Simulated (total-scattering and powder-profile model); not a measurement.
# CrBiO₃ on a powder diffractometer, simulated

CrBiO₃, monoclinic, space group C2/c (No. 15); a = 9.462 Å, b = 5.478 Å, c = 9.584 Å and β = 108.6°. The scan is simulated, not measured: kinematic lines for Cu Kα₁ and Kα₂ radiation, an instrument's peak width, crystallites of 100 nm and a microstrain of 0.05 %, a background and counting noise; each point is the mean of three steps.

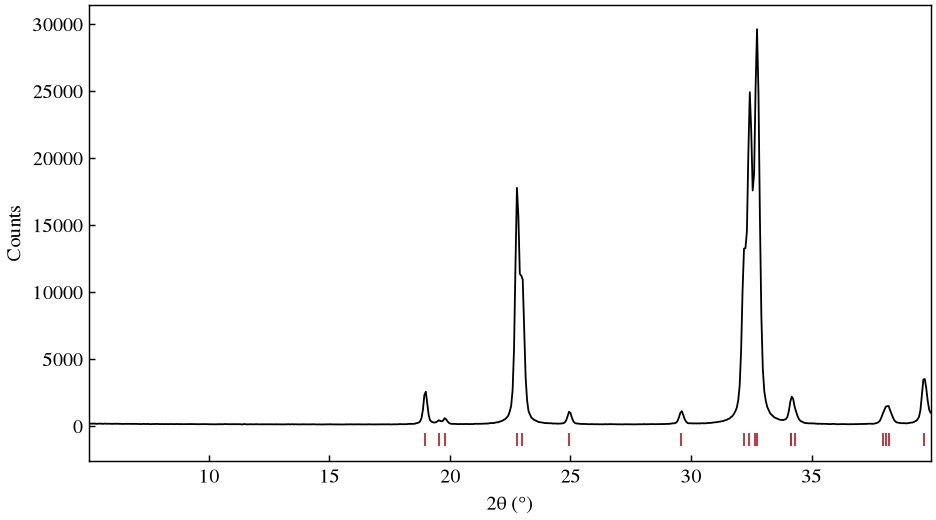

The ticks mark the lines that reach 0.4 % of the strongest. Of the 12 that reach 3 % of the strongest, ten form maxima of their own and two merge with neighbours. The highest peak, at 32.74°, is made mainly by two lines that merge: (311̄) and (020). Kα₂ sets a second peak of half the height beside each line, 0.09° higher for (021) at 34.2°, where a line is 0.18° wide, so that the two merge.
